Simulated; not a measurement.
## Run report: MnIr, Wannier-function calculation (part 1 of 2)

- system: MnIr (P4/mmm, 2 atoms in the cell)
- method: DFT PBE, spin-orbit coupling, plane waves, PAW

The structure derives from an entry of the Crystallography Open Database. It belongs to a series of runs on one base structure; here: Wannier model and intrinsic anomalous Hall conductivity. Figures and captions count atoms from 1; the log counts them from 0 in places.

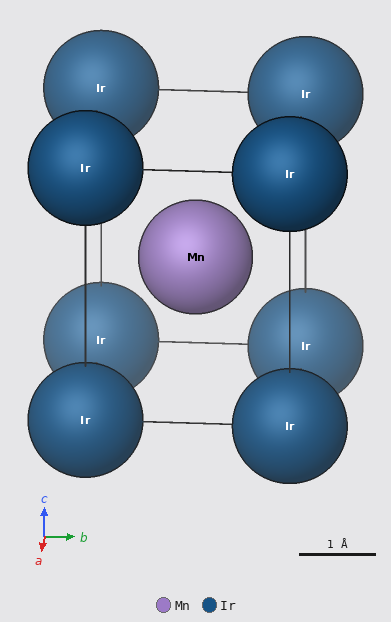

Figure 1. The input geometry (spheres-only view of the cell of the calculation, seen at an oblique angle).

## The input
```yaml
crystal:
  lattice:
    - [2.7258980836, 0.0, 0.0]
    - [0.0, 2.7258980836, 0.0]
    - [0.0, 0.0, 3.6430019273]
  atoms:
    - { symbol: Mn, position: [0.5, 0.5, 0.5], spin: 1.9, spin_axis: [0.0, 0.0, 1.0] }
    - { symbol: Ir, position: [0.0, 0.0, 0.0] }
  symmetry: { detect: false, analysis: as_solved }
basis:
  ecutwfc: 420
  ecutrho_ratio: 4
kpoints:
  mp_grid: { grid: [8, 8, 6] }
hamiltonian:
  xc: pbe
scf:
  occupations: { method: gaussian, width: 0.05 }
  lower_state_search: "off"
  n_extra_bands: 52
output:
  forces: true
  stress: true
  eigenvalues: true
  populations: true
  wannier:
    kmesh: [6, 6, 6]
    projections:
      - { site: 0, l: s, shell: 4 }
      - { site: 0, l: p, shell: 4 }
      - { site: 0, l: d, shell: 3 }
      - { site: 1, l: s, shell: 6 }
      - { site: 1, l: p, shell: 6 }
      - { site: 1, l: d, shell: 5 }
    minimise: true
    stability_check: false
    conv_tol: 1.0e-06
    disentanglement:
      window: [7.72, 64.22]
      frozen_window: [12.22, 22.72]
      conv_tol: 1.0e-08
    ahc:
      kmesh: [24, 24, 24]
      sigma_tolerance_s_per_cm: 15.0
      fermi_levels: [21.0198, 21.1198, 21.2198, 21.3198, 21.4198]
magnetization:
  noncollinear: true
  spin_orbit: true
checkpoint:
  read: start.run
  write: ck
  compress: false
  write_wavefunctions: false
  write_every: 100000
```

Hardware: 8 threads of Intel Xeon (Granite Rapids), 32 GiB of memory available, shared host.

Launch command:
```bash
dft run input.yaml --threads 8 --pin off --max-ram 15360MiB --backend cpu --events-out ev --progress --plain --runs-dir out
```

## The program's output
```
Warning: output.wannier: this run holds no symmetry group (crystal.symmetry.detect), so the run can fail to see an end of the output.wannier set that cuts through a set of degenerate bands, and the model can then silently break the crystal's symmetry. What to do: drop crystal.symmetry.analysis: as_solved (on norm-conserving files it can stand beside a Wannier set alone where the run detects its symmetry) and turn symmetry detection on, or check for yourself that at every k-point of the Wannier mesh no band at which the set begins or ends (the .win file names its bands) is degenerate with its neighbour outside the set; treat bands that lie close to each other as possible partners: the run's own check counts bands within 1e-4 eV as degenerate, and wider splits of degenerate bands have been seen on runs like this one: with the atoms at exact symmetric positions some 6e-4 eV on silicon under PBE, some 1e-2 eV on other PAW datasets and under r2SCAN, at cutoffs under those recommended; with such positions rounded to four decimals some 8e-3 eV. None is a bound. If you find such a cut, move the end so that the whole level is in or out. With a disentanglement: block, a top_band that lies above the outer window at every k-point is safe. Read the levels with output.eigenstates (if the run refuses that key on your deck: the .eig file of a run with such a block and a higher top_band). What you typed may be fine: this notice looks only at the run's symmetry, not at its bands. Changed for you: the deck leaves scf.convergence.dr2_threshold out, so the SCF whose bands the check reads uses 1e-9 eV (default 1e-7 eV). That helps the check and guarantees nothing: the FFT grids can split degenerate bands too (a larger basis.ecutrho_ratio can reduce that). Set dr2_threshold yourself to override. See output.wannier in the input reference, under Limitations.
Warning: output.stress: scf.convergence.dr2_threshold = 1e-9 eV (the default of the deck's output.wannier or output.local_orbitals request, for its check of where a level ends) is looser than the 2e-10 eV advised for a printed stress (1e-10 eV for each atom of the cell: 2). What an SCF threshold leaves in a stress goes as its square root, and in the free energy as the threshold itself, and one threshold admits the most on a small cell: of the crystals measured, under no hybrid functional and no lock of the moments, on runs that ended without the residual-converged pass, on stresses that held no estimate of that error, the worst erred by over 100 MPa in a component at 1e-7 eV an atom and by under 5 at 1e-10. Set scf.convergence.dr2_threshold to 2e-10 eV or tighter. The threshold is an SCF's pass mark: one that does not reach it within its budget of iterations ends unconverged, or closes short of it on a stop that the run arms, and scf.convergence.dr2_threshold's page says what that costs each kind of run
Warning: checkpoint.read: spin seed differs: saved a26304cb07a8…, current 410e2fbb9db4…; the loaded state replaces the seed-built initial guess (but the starting_ns of a DFT+U solve that opens without the state's occupation matrices), so the run may converge into the producing seed's basin, or, where the symmetry group that follows from this deck's starting moments and starting_ns does not hold the saved magnetisation, lose that magnetisation at its first build. Where atoms have moved since the state was saved, this difference can also decide whether moments are moved with them. A self-consistent run of this deck without the state starts from its starting moments and, under a DFT+U term, its starting_ns
Mn: the file doesn't list 4p, so it is added from the neutral free atom; the dataset's partial waves leave at most 8.5e-3 of an orbital's norm unspanned inside its sphere
Ir: the file doesn't list 6p, so it is added from the neutral free atom; the dataset's partial waves leave at most 2.8e-2 of an orbital's norm unspanned inside its sphere
scf.n_extra_bands = 52 over 32 filled bands (N_el = 32.0): the run solves 84 bands
Engine: dft, x86_64-unknown-linux-gnu
Pseudopotentials: kind: paw_fr
Pseudopotential: Mn, paw_fr, valence charge 15, recommended cutoff 420 eV (normal), Mn.paw#standard-fr
Pseudopotential: Ir, paw_fr, valence charge 17, recommended cutoff 420 eV (normal), Ir.paw#standard-fr
Functional definition: PBE
  parameter kappa = 0.804
  parameter beta = 0.06672455060314922
  exchange = pbe_x(kappa = kappa, mu = beta*pi^2/3)
  correlation = pbe_c(beta = beta)
Crystal: 2 atoms, lattice volume = 27.069 Å³
Basis set: ecut = 420 eV, 537 PW (Γ), exchange–correlation on 40×40×50 points (8 copies of the dense FFT grid, shifted against one another)
Bands: 84, of which v1, the nominal top of the filled ones, is band 32 counted from 1 (31 counted from 0)
Symmetry: 1 space group operations
k-points: 384
Projection manifold: j_resolved (fully-relativistic pseudo-atomic orbitals)
Non-local potential: Mn, projectors of the file, l = 0: 3, l = 1: 4, l = 2: 6, l = 3: 2
Non-local potential: Ir, projectors of the file, l = 0: 3, l = 1: 4, l = 2: 4, l = 3: 2
PAW form: soft (Blöchl's): semilocal exchange-correlation on the pseudo side does not see the compensation charge
PAW one-centre angular grid: Mn, 590 points (default); XC on 64 Gauss nodes
PAW one-centre angular grid: Ir, 590 points (default); XC on 64 Gauss nodes
Initial density: read from a saved state, or passed on in memory by an earlier SCF of this step, an earlier step, the calling program or the single point that the run made first
Stability of the state it starts from, as read at its close in the noncollinear treatment: not read negative (Ritz values of 1 − χ₀K, real part plus size of imaginary part, from 0.36 to 0.43, by its mixing steps under the symmetry group of the SCF that read it)
Starting moments: Σ|m| = 1.9 μB on 1 of 2 sites; this step starts from the density that it was given
Initial wavefunctions: pseudopotential atomic-orbital guess
Functional: x = pbe(κ = 0.804, μ = 0.2195149727645171), c = pbe(β = 0.06672455060314922)
iter 1 solved again at ethr=3.17e-5 eV; its pass at ethr=3.10e-3 eV (dr2=1.01e-2 eV) is discarded
SCF iter   1: F=—  HF=-15866.422829 eV  |F-HF|=—  |Δ(HF+E_count)|=         —  Δρ=1.47e-2  dr2=9.77e-3  dr2_m=1.34e-2  ethr=3.17e-5  |M|=1.58e0 ∫|m|=2.02e0 μB  |m|>n=0.0e0 m-floor=0.0e0 τ_xc=6.8e-3 mc-row=0.0e0  β_m=0.30  ⟨swp⟩=5.1  Hψ=207009  notcnv=0  defer=16
preconditioner: auto → none  [metal: Δε(μ)=0.020 eV  Ē_g=27.243 eV  σ=0.050 eV  W_gap=0.22  n_scr=6 (ndim 8)  ℏωp=28.5 eV  f_vac=0.000  D(μ)=2.85/eV (n_scr^D=36)]
SCF iter   2: F=—  HF=-15866.430140 eV  |F-HF|=—  |Δ(HF+E_count)|=   7.31e-3  Δρ=1.61e-2  dr2=8.01e-2  dr2_m=1.61e-2  ethr=3.05e-5  |M|=1.56e0 ∫|m|=1.97e0 μB  |m|>n=0.0e0 m-floor=0.0e0 τ_xc=6.9e-3 mc-row=0.0e0  β_m=0.21  ⟨swp⟩=2.0  Hψ=50686  notcnv=0  defer=1143  recentre
SCF iter   3: F=—  HF=-15866.426775 eV  |F-HF|=—  |Δ(HF+E_count)|=   3.37e-3  Δρ=1.28e-2  dr2=3.28e-2  dr2_m=1.02e-2  ethr=3.05e-5  |M|=1.55e0 ∫|m|=2.00e0 μB  |m|>n=0.0e0 m-floor=0.0e0 τ_xc=6.9e-3 mc-row=0.0e0  β_m=0.02  ⟨swp⟩=2.0  Hψ=48975  notcnv=0  defer=1304
SCF iter   4: F=—  HF=-15866.425767 eV  |F-HF|=—  |Δ(HF+E_count)|=   1.01e-3  Δρ=1.33e-2  dr2=4.05e-4  dr2_m=1.10e-2  ethr=3.05e-5  |M|=1.53e0 ∫|m|=1.98e0 μB  |m|>n=0.0e0 m-floor=0.0e0 τ_xc=6.9e-3 mc-row=0.0e0  β_m=0.01  ⟨swp⟩=1.1  Hψ=34870  notcnv=0  defer=1313
SCF iter   5: F=—  HF=-15866.427038 eV  |F-HF|=—  |Δ(HF+E_count)|=   1.27e-3  Δρ=1.22e-2  dr2=2.28e-4  dr2_m=9.27e-3  ethr=1.27e-6  |M|=1.52e0 ∫|m|=1.96e0 μB  |m|>n=0.0e0 m-floor=0.0e0 τ_xc=6.9e-3 mc-row=0.0e0  β_m=0.08  ⟨swp⟩=1.8  Hψ=18485  notcnv=0  defer=939
SCF iter   6: F=—  HF=-15866.431576 eV  |F-HF|=—  |Δ(HF+E_count)|=   4.54e-3  Δρ=3.66e-3  dr2=3.41e-4  dr2_m=8.34e-4  ethr=7.13e-7  |M|=1.45e0 ∫|m|=1.89e0 μB  |m|>n=0.0e0 m-floor=0.0e0 τ_xc=6.7e-3 mc-row=0.0e0  β_m=0.23  ⟨swp⟩=2.6  Hψ=29646  notcnv=0  defer=939
SCF iter   7: F=—  HF=-15866.431641 eV  |F-HF|=—  |Δ(HF+E_count)|=   6.50e-5  Δρ=2.50e-3  dr2=8.78e-5  dr2_m=3.96e-4  ethr=7.13e-7  |M|=1.42e0 ∫|m|=1.85e0 μB  |m|>n=0.0e0 m-floor=0.0e0 τ_xc=6.6e-3 mc-row=0.0e0  β_m=0.48  ⟨swp⟩=2.2  Hψ=30506  notcnv=0  defer=1065
SCF iter   8: F=—  HF=-15866.431815 eV  |F-HF|=—  |Δ(HF+E_count)|=   1.74e-4  Δρ=1.07e-3  dr2=3.97e-5  dr2_m=7.35e-5  ethr=2.74e-7  |M|=1.44e0 ∫|m|=1.86e0 μB  |m|>n=0.0e0 m-floor=0.0e0 τ_xc=6.6e-3 mc-row=0.0e0  β_m=0.62  ⟨swp⟩=2.0  Hψ=26233  notcnv=0  defer=1415
SCF iter   9: F=—  HF=-15866.431845 eV  |F-HF|=—  |Δ(HF+E_count)|=   2.95e-5  Δρ=9.19e-4  dr2=2.20e-5  dr2_m=5.31e-5  ethr=1.24e-7  |M|=1.44e0 ∫|m|=1.86e0 μB  |m|>n=0.0e0 m-floor=0.0e0 τ_xc=6.4e-3 mc-row=0.0e0  β_m=0.67  ⟨swp⟩=2.1  Hψ=26611  notcnv=0  defer=3557
SCF iter  10: F=—  HF=-15866.431865 eV  |F-HF|=—  |Δ(HF+E_count)|=   2.01e-5  Δρ=5.50e-4  dr2=2.46e-6  dr2_m=1.89e-5  ethr=6.87e-8  |M|=1.44e0 ∫|m|=1.85e0 μB  |m|>n=0.0e0 m-floor=0.0e0 τ_xc=6.3e-3 mc-row=0.0e0  β_m=0.83  ⟨swp⟩=2.1  Hψ=20870  notcnv=0  defer=3557
SCF iter  11: F=—  HF=-15866.431873 eV  |F-HF|=—  |Δ(HF+E_count)|=   8.24e-6  Δρ=4.07e-5  dr2=3.52e-7  dr2_m=9.69e-8  ethr=7.68e-9  |M|=1.44e0 ∫|m|=1.84e0 μB  |m|>n=0.0e0 m-floor=0.0e0 τ_xc=6.2e-3 mc-row=0.0e0  β_m=0.76  ⟨swp⟩=2.3  Hψ=27180  notcnv=0  defer=3983
SCF iter  12: F=—  HF=-15866.431873 eV  |F-HF|=—  |Δ(HF+E_count)|=   1.39e-7  Δρ=7.08e-5  dr2=1.74e-6  dr2_m=2.20e-8  ethr=1.10e-9  |M|=1.44e0 ∫|m|=1.84e0 μB  |m|>n=0.0e0 m-floor=0.0e0 τ_xc=6.2e-3 mc-row=0.0e0  β_m=0.60  ⟨swp⟩=2.1  Hψ=25277  notcnv=0  defer=4420  recentre
SCF iter  13: F=—  HF=-15866.431873 eV  |F-HF|=—  |Δ(HF+E_count)|=   1.11e-7  Δρ=1.31e-5  dr2=5.59e-8  dr2_m=1.53e-8  ethr=1.10e-9  |M|=1.44e0 ∫|m|=1.84e0 μB  |m|>n=0.0e0 m-floor=0.0e0 τ_xc=6.2e-3 mc-row=0.0e0  β_m=0.60  ⟨swp⟩=2.1  Hψ=19064  notcnv=0  defer=4420
SCF iter  14: F=—  HF=-15866.431873 eV  |F-HF|=—  |Δ(HF+E_count)|=   1.53e-8  Δρ=3.85e-6  dr2=1.89e-9  dr2_m=1.48e-9  ethr=1.75e-10  |M|=1.44e0 ∫|m|=1.84e0 μB  |m|>n=0.0e0 m-floor=0.0e0 τ_xc=6.2e-3 mc-row=0.0e0  β_m=0.68  ⟨swp⟩=2.2  Hψ=22914  notcnv=0  defer=4420
SCF iter  15: F=—  HF=-15866.431873 eV  |F-HF|=—  |Δ(HF+E_count)|=   1.92e-9  Δρ=2.34e-6  dr2=1.06e-9  dr2_m=3.15e-10  ethr=3.13e-12  |M|=1.44e0 ∫|m|=1.84e0 μB  |m|>n=0.0e0 m-floor=0.0e0 τ_xc=6.2e-3 mc-row=0.0e0  β_m=0.71  ⟨swp⟩=8.5  Hψ=169715  notcnv=0
iter 16 met the thresholds in force, and the SCF goes on: an eigenvalue changes by 0.07 meV, over its tolerance of 0.05 meV (output.eigenvalues, Limitations)
SCF iter  16: F=-15866.431873 eV  HF=-15866.431873 eV  |F-HF|=9.28e-11  |Δ(HF+E_count)|=  4.11e-10  Δρ=9.46e-7  dr2=1.80e-10  dr2_m=6.99e-11  ethr=3.13e-12  |M|=1.44e0 ∫|m|=1.84e0 μB  |m|>n=0.0e0 m-floor=0.0e0 τ_xc=6.2e-3 mc-row=0.0e0  β_m=0.76  ⟨swp⟩=3.5  Hψ=59074  notcnv=0
SCF iter  17: F=-15866.431873 eV  HF=-15866.431873 eV  |F-HF|=5.46e-12  |Δ(HF+E_count)|=  9.64e-11  Δρ=2.42e-7  dr2=4.92e-12  dr2_m=6.28e-12  ethr=1.00e-12  |M|=1.44e0 ∫|m|=1.84e0 μB  |m|>n=0.0e0 m-floor=0.0e0 τ_xc=6.2e-3 mc-row=0.0e0  ⟨swp⟩=2.0  Hψ=62659  notcnv=0
SCF 1 converged in 17 iterations: F = -15866.431873 eV  dr2 = 4.92e-12
  greatest PAW one-centre occupation: 1.000 electrons in one spin orbital (limit 2), on the Mn atom at site 0 (counted from 0), in its partial waves of l = 0
```

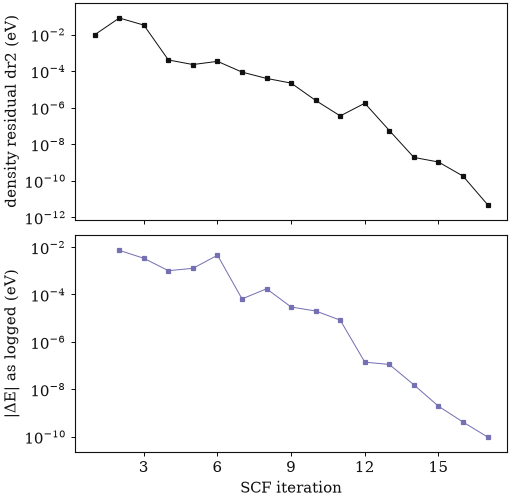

Figure 2. Convergence of the self-consistent field: density residual dr2 and size of the energy change against the SCF iteration. The residual falls unevenly and jumps up by a factor of two or more 2 times on the way down.

The PBE single point with spin-orbit coupling behind this (2 atoms in its input) took 2.4 min of wall time on 8 threads of Intel Xeon 6975P-C (Granite Rapids). The machine was shared with other jobs. The program was a development build.
